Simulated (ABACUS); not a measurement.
Si: band-structure run

System: Si (2 atoms in the cell).
Method: Kohn-Sham DFT of a periodic cell, BLYP, SPMS ONCV 1.0 PBE, no spin polarisation (ABACUS 3.10.1).

The structure derives from a Materials Project entry. It belongs to a series of runs on one base structure; here: bands on the converged density.

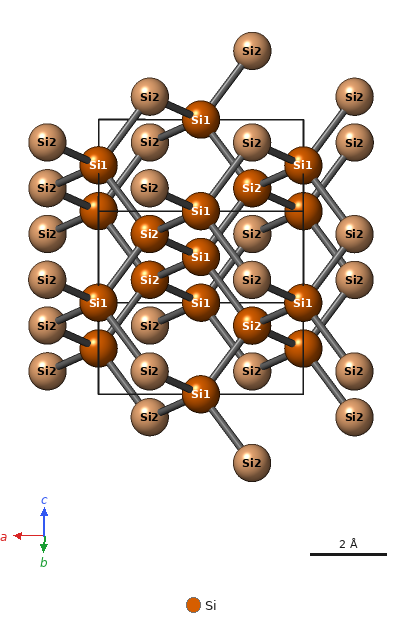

Figure 1. The input geometry (ball-and-stick view of the cell 4 times as large as that of the calculation, set on its symmetry axes, seen at an oblique angle; neighbours outside the cell are drawn fainter; atoms are numbered from 1 in the order of the input).

### The input
```
INPUT_PARAMETERS
suffix              Si
calculation         nscf
basis_type          lcao
pseudo_dir          ./
orbital_dir         ./
symmetry            -1
dft_functional      GGA_X_B88+GGA_C_LYP
ecutwfc             100.0
pseudo_rcut         10
nspin               1
nbands              14
ks_solver           genelpa
smearing_method     fd
smearing_sigma      0.00367493
scf_thr             1e-07
scf_nmax            100
mixing_type         broyden
mixing_beta         0.7
init_chg            file
out_band            1
```

### File STRU
```
ATOMIC_SPECIES
Si 28.0850 14_Si_4_1.9_1.9_pbe_n_v1.0.upf

NUMERICAL_ORBITAL
Si_confined-atom_7au_2s2p1d.orb

LATTICE_CONSTANT
1.8897261246

LATTICE_VECTORS
-2.7218511865 0.0000000000 2.7218511865
0.0000000000 2.7218511865 2.7218511865
-2.7218511865 2.7218511865 0.0000000000

ATOMIC_POSITIONS
Direct

Si
0.0
2
0.5000000000 0.5000000000 0.5000000000 1 1 1
0.2500000000 0.2500000000 0.2500000000 1 1 1
```

### File KPT
```
K_POINTS
12
Line
0.00000000 0.00000000 0.00000000 10 // G
0.50000000 0.00000000 0.50000000 10 // X
0.50000000 0.25000000 0.75000000 10 // W
0.37500000 0.37500000 0.75000000 10 // K
0.00000000 0.00000000 0.00000000 10 // G
0.50000000 0.50000000 0.50000000 10 // L
0.62500000 0.25000000 0.62500000 10 // U
0.50000000 0.25000000 0.75000000 10 // W
0.50000000 0.50000000 0.50000000 10 // L
0.37500000 0.37500000 0.75000000 1 // K
0.62500000 0.25000000 0.62500000 10 // U
0.50000000 0.00000000 0.50000000 1 // X
```

Hardware: 4 threads of Intel Xeon @ 2.50GHz (Skylake/Cascade Lake), 16 GiB of memory available, shared host.

Command:
```bash
OMP_NUM_THREADS=1 mpirun -np 4 abacus > log
```

### Output
```
ABACUS v3.10.1

               Atomic-orbital Based Ab-initio Computation at UStc

 ------------------------------------------------------------------------------------

 READING GENERAL INFORMATION
                           global_out_dir = OUT.Si/
                           global_in_card = INPUT
                               pseudo_dir = ./
                              orbital_dir = ./
                                    DSIZE = 4
                                    GSIZE = 1

 READING UNITCELL INFORMATION
                                    ntype = 1
                  lattice constant (Bohr) = 1.88973
              lattice constant (Angstrom) = 1

 READING ATOM TYPE 1
                               atom label = Si
                      L=0, number of zeta = 2
                      L=1, number of zeta = 2
                      L=2, number of zeta = 1
             number of atom for this type = 2

                        TOTAL ATOM NUMBER = 2
DIRECT COORDINATES
    atom                   x                   y                   z     mag                  vx                  vy                  vz
taud_Si1            0.5000000000        0.5000000000        0.5000000000  0.0000        0.0000000000        0.0000000000        0.0000000000
taud_Si2            0.2500000000        0.2500000000        0.2500000000  0.0000        0.0000000000        0.0000000000        0.0000000000

                          Volume (Bohr^3) = 272.157
                             Volume (A^3) = 40.3295

 Lattice vectors: (Cartesian coordinate: in unit of a_0)
             -2.72185                  +0            +2.72185
                   +0            +2.72185            +2.72185
             -2.72185            +2.72185                  +0
 Reciprocal vectors: (Cartesian coordinate: in unit of 2 pi/a_0)
            -0.183699           -0.183699           +0.183699
            +0.183699           +0.183699           +0.183699
            -0.183699           +0.183699           -0.183699
 The esolver type has been set to : ksdft_lcao

                PAO radial cut off (Bohr) = 10

 Read in pseudopotential file is 14_Si_4_1.9_1.9_pbe_n_v1.0.upf
                     pseudopotential type = NC
          exchange-correlation functional = PBE
                 nonlocal core correction = 1
                        valence electrons = 4
                                     lmax = 2
                           number of zeta = 2
                     number of projectors = 6
                           L of projector = 0
                           L of projector = 0
                           L of projector = 1
                           L of projector = 1
                           L of projector = 2
                           L of projector = 2
 XC functional updated to : GGA_X_B88+GGA_C_LYP
          exchange-correlation functional = GGA_X_B88+GGA_C_LYP
     initial pseudo atomic orbital number = 8

 SETUP THE ELECTRONS NUMBER
            electron number of element Si = 4
      total electron number of element Si = 8
            AUTOSET number of electrons:  = 8
                           occupied bands = 4
                                   NLOCAL = 26
                                   NBANDS = 14
                                   NBANDS = 14
                                   NLOCAL = 26

 SETUP THE PLANE WAVE BASIS
 energy cutoff for charge/potential (unit:Ry) = 400
            fft grid for charge/potential = [ 48, 48, 48 ]
                        fft grid division = [ 4, 4, 4 ]
        big fft grid for charge/potential = [ 12, 12, 12 ]
                                     nbxx = 432
                                     nrxx = 27648

 SETUP PLANE WAVES FOR CHARGE/POTENTIAL
                    number of plane waves = 36685
                         number of sticks = 1459

 PARALLEL PW FOR CHARGE/POTENTIAL
     PROC   COLUMNS(POT)             PW
        1            365           9172
        2            365           9172
        3            364           9170
        4            365           9171
 --------------- sum -------------------
        4           1459          36685
                            number of |g| = 358
                                  max |g| = 36.1748
                                  min |g| = 0

----------- Double Check Mixing Parameters Begin ------------
mixing_type: broyden
mixing_beta: 0.7
mixing_gg0: 1
mixing_gg0_min: 0.1
mixing_ndim: 8
----------- Double Check Mixing Parameters End ------------

 SETUP K-POINTS
                                    nspin = 1
                                   nkstot = 102
K-POINTS DIRECT COORDINATES
 KPOINTS    DIRECT_X    DIRECT_Y    DIRECT_Z  WEIGHT
       1  0.00000000  0.00000000  0.00000000  1.0000
       2  0.05000000  0.00000000  0.05000000  1.0000
       3  0.10000000  0.00000000  0.10000000  1.0000
       4  0.15000000  0.00000000  0.15000000  1.0000
       5  0.20000000  0.00000000  0.20000000  1.0000
       6  0.25000000  0.00000000  0.25000000  1.0000
       7  0.30000000  0.00000000  0.30000000  1.0000
       8  0.35000000  0.00000000  0.35000000  1.0000
       9  0.40000000  0.00000000  0.40000000  1.0000
      10  0.45000000  0.00000000  0.45000000  1.0000
      11  0.50000000  0.00000000  0.50000000  1.0000
      12  0.50000000  0.02500000  0.52500000  1.0000
      13  0.50000000  0.05000000  0.55000000  1.0000
      14  0.50000000  0.07500000  0.57500000  1.0000
      15  0.50000000  0.10000000  0.60000000  1.0000
      16  0.50000000  0.12500000  0.62500000  1.0000
      17  0.50000000  0.15000000  0.65000000  1.0000
      18  0.50000000  0.17500000  0.67500000  1.0000
      19  0.50000000  0.20000000  0.70000000  1.0000
      20  0.50000000  0.22500000  0.72500000  1.0000
      21  0.50000000  0.25000000  0.75000000  1.0000
      22  0.48750000  0.26250000  0.75000000  1.0000
      23  0.47500000  0.27500000  0.75000000  1.0000
      24  0.46250000  0.28750000  0.75000000  1.0000
      25  0.45000000  0.30000000  0.75000000  1.0000
      26  0.43750000  0.31250000  0.75000000  1.0000
      27  0.42500000  0.32500000  0.75000000  1.0000
      28  0.41250000  0.33750000  0.75000000  1.0000
      29  0.40000000  0.35000000  0.75000000  1.0000
      30  0.38750000  0.36250000  0.75000000  1.0000
[... 72 further k points ...]

           k-point number in this process = 102
       minimum distributed K point number = 102

[... K-POINTS CARTESIAN COORDINATES: 102 rows ...]

[... K-POINTS DIRECT COORDINATES: 102 rows ...]

 SETUP PLANE WAVES FOR WAVE FUNCTIONS
     energy cutoff for wavefunc (unit:Ry) = 100
              fft grid for wave functions = [ 48, 48, 48 ]
                    number of plane waves = 5601
                         number of sticks = 421

 PARALLEL PW FOR WAVE FUNCTIONS
     PROC   COLUMNS(POT)             PW
        1            105           1400
        2            106           1402
        3            105           1399
        4            105           1400
 --------------- sum -------------------
        4            421           5601

 SET NONLOCAL PSEUDOPOTENTIAL PROJECTORS
 max number of nonlocal projetors among all species is 6

 -------------------------------------------
 NONSELF-CONSISTENT
 -------------------------------------------

 SETUP SEARCHING RADIUS FOR PROGRAM TO SEARCH ADJACENT ATOMS
                  longest orb rcut (Bohr) = 7
   longest nonlocal projector rcut (Bohr) = 1.94
                     search radius (Bohr) = 17.9
              searching radius is (Bohr)) = 17.9
         searching radius unit is (Bohr)) = 1.89
                         PeriodicBoundary = 1
                        Radius(unit:lat0) = 9.46
                                   glayer = [ 5, 5, 5 ]
                             glayer_minus = [ 4, 4, 4 ]

Find the coordinate range of the input atom(unit:lat0).
                                  min_tau = [ -24.5, -20.4, -20.4 ]
                                  max_tau = [ 20.4, 24.5, 24.5 ]
                                BoxNumber = [ 9, 9, 9 ]

 SETUP EXTENDED REAL SPACE GRID FOR GRID INTEGRATION
                          real space grid = [ 48, 48, 48 ]
                 big cell numbers in grid = [ 12, 12, 12 ]
             meshcell numbers in big cell = [ 4, 4, 4 ]
                        extended fft grid = [ 15, 15, 15 ]
                dimension of extened grid = [ 43, 43, 43 ]
                            UnitCellTotal = 125
              Atom number in sub-FFT-grid = 2
    Local orbitals number in sub-FFT-grid = 26
                                ParaV.nnr = 12427
                                 init_chg = file
 try to read charge from file
 Read in the charge density: OUT.Si//Si-CHARGE-DENSITY.restart

 LCAO ALGORITHM --------------- ION=   1  ELEC=   1--------------------------------
[... levels at 102 k points of this process ...]

 Density error is 0.00000000000
----------------------------------------------------------
     Energy           Rydberg                 eV
----------------------------------------------------------
 E_KohnSham     -16.6784353756       -226.9217548333
 E_KS(sigma->0) -16.6784348128       -226.9217471757
 E_Harris       -16.6784353756       -226.9217548333
 E_band         0.9392041673         12.7785282610
 E_one_elec     4.8891363498         66.5201126568
 E_Hartree      1.1340822600         15.4299807361
 E_xc           -5.9449938396        -80.8857907939
 E_Ewald        -16.7566590201       -227.9860421171
 E_entropy(-TS) -0.0000011256        -0.0000153152
 E_descf        0.0000000000         0.0000000000
 E_exx          0.0000000000         0.0000000000
 E_Fermi        0.5187728563         7.0582668133
----------------------------------------------------------

 charge density convergence is achieved
 final etot is -226.92175483 eV
 EFERMI = 7.0582668133 eV

 STATE ENERGY(eV) AND OCCUPATIONS    NSPIN == 1
 1/102 kpoint (Cartesian) = 0.0000 0.0000 0.0000 (1160 pws)
       1       -5.17780      0.0196078
       2        6.59835      0.0196059
       3        6.59835      0.0196059
       4        6.59835      0.0196059
       5        9.32202    4.26303e-22
       6        9.32202    4.26303e-22
       7        9.32202    4.26303e-22
       8        10.1006    7.36468e-29
       9        14.4727    7.79306e-67
      10        14.4727    7.79306e-67
      11        15.9513    1.11770e-79
      12        18.8698        0.00000
      13        18.8698        0.00000
      14        18.8698        0.00000

 2/102 kpoint (Cartesian) = -0.018370 0.0000 0.0000 (1151 pws)
       1       -5.13518      0.0196078
       2        6.31993      0.0196078
       3        6.43547      0.0196078
       4        6.43547      0.0196078
       5        9.22795    2.79749e-21
       6        9.54174    5.26271e-24
       7        9.54174    5.26271e-24
       8        10.3714    3.27422e-31
       9        14.1781    2.81810e-64
      10        14.5213    2.94757e-67
      11        16.1262    3.38587e-81
      12        18.9804        0.00000
      13        18.9804        0.00000
      14        19.2605        0.00000

 3/102 kpoint (Cartesian) = -0.036740 0.0000 0.0000 (1154 pws)
       1       -5.00753      0.0196078
       2        5.66086      0.0196078
       3        6.05671      0.0196078
       4        6.05671      0.0196078
       5        8.97817    4.13388e-19
       6        10.0895    9.19725e-29
       7        10.0895    9.19725e-29
       8        10.9512    3.01276e-36
       9        13.5846    4.03157e-59
      10        14.6673    1.59057e-68
      11        16.6164    1.86851e-85
      12        19.3026        0.00000
      13        19.3026        0.00000
      14        20.2307        0.00000

 4/102 kpoint (Cartesian) = -0.055110 0.0000 0.0000 (1158 pws)
       1       -4.79547      0.0196078
       2        4.84458      0.0196078
       3        5.61184      0.0196078
       4        5.61184      0.0196078
       5        8.64301    3.36930e-16
       6        10.8112    4.95698e-35
       7        10.8112    4.95698e-35
       8        11.3096    2.32168e-39
       9        13.3069    1.04139e-56
      10        14.9110    1.21440e-70
      11        17.3452        0.00000
      12        19.7838        0.00000
      13        19.7838        0.00000
      14        21.4878        0.00000

 5/102 kpoint (Cartesian) = -0.073479 0.0000 0.0000 (1147 pws)
       1       -4.50008      0.0196078
       2        3.97401      0.0196078
       3        5.17645      0.0196078
       4        5.17645      0.0196078
       5        8.28973    3.94485e-13
       6        10.9746    1.88462e-36
       7        11.6257    4.17085e-42
       8        11.6257    4.17085e-42
       9        13.8255    3.25963e-61
      10        15.2533    1.29310e-73
      11        18.2306        0.00000
      12        20.2895        0.00000
      13        20.2895        0.00000
      14        22.7492        0.00000

 6/102 kpoint (Cartesian) = -0.091849 0.0000 0.0000 (1145 pws)
       1       -4.12299      0.0196078
       2        3.08949      0.0196078
       3        4.78384      0.0196078
       4        4.78384      0.0196078
       5        7.96685    2.51500e-10
       6        10.2948    1.51369e-30
       7        12.4953    1.16563e-49
       8        12.4953    1.16563e-49
       9        14.7398    3.72868e-69
      10        15.6951    1.87984e-77
      11        19.1909        0.00000
      12        20.6368        0.00000
      13        20.6368        0.00000
      14        23.8536        0.00000

[... levels at 96 further k points ...]

 --------------------------------------------
 !FINAL_ETOT_IS -226.9217548333188 eV
 --------------------------------------------

 Output bands in file: OUT.Si/BANDS_1.dat
```

### Standard output
```
ABACUS v3.10.1

               Atomic-orbital Based Ab-initio Computation at UStc                    ,Local thread limit: 96

 dft_functional readin is: GGA_X_B88+GGA_C_LYP
 dft_functional in pseudopot file is: PBE
 Please make sure this is what you need
 UNIFORM GRID DIM        : 48 * 48 * 48
 UNIFORM GRID DIM(BIG)   : 12 * 12 * 12
func,idGGA_X_B88 106
func,idGGA_C_LYP 131
 ---------------------------------------------------------
 ---------------------------------------------------------
 SPIN    KPOINTS         PROCESSORS  THREADS     NBASE
 1       102             4           4           26
 ---------------------------------------------------------
 Use Systematically Improvable Atomic bases
 ---------------------------------------------------------
 ELEMENT ORBITALS        NBASE       NATOM       XC
 Si      2s2p1d-7au      13          2
 ---------------------------------------------------------
 Initial plane wave basis and FFT box
 ---------------------------------------------------------
 -------------------------------------------
 NONSELF-CONSISTENT :
 -------------------------------------------
 START CHARGE      : file
 ITER       ETOT/eV          EDIFF/eV         DRHO     TIME/s
 GE1     -2.26921755e+02   0.00000000e+00   0.0000e+00   0.28
```

### Key numbers

| quantity | value |
| --- | --- |
| outcome | converged |
| space group (tolerance 0.01 Å) | Fd-3m (227) |
| electrons treated | 8 |
| Fermi energy of the self-consistent step | 7.008 eV |
| gap on the band path | 0.85 eV |
| wall time | 0.73 s (CPU time 2.6 s) |
| peak memory | 0.4 GiB |

### Notes

Points of doubt noted for this run: home made orbitals.
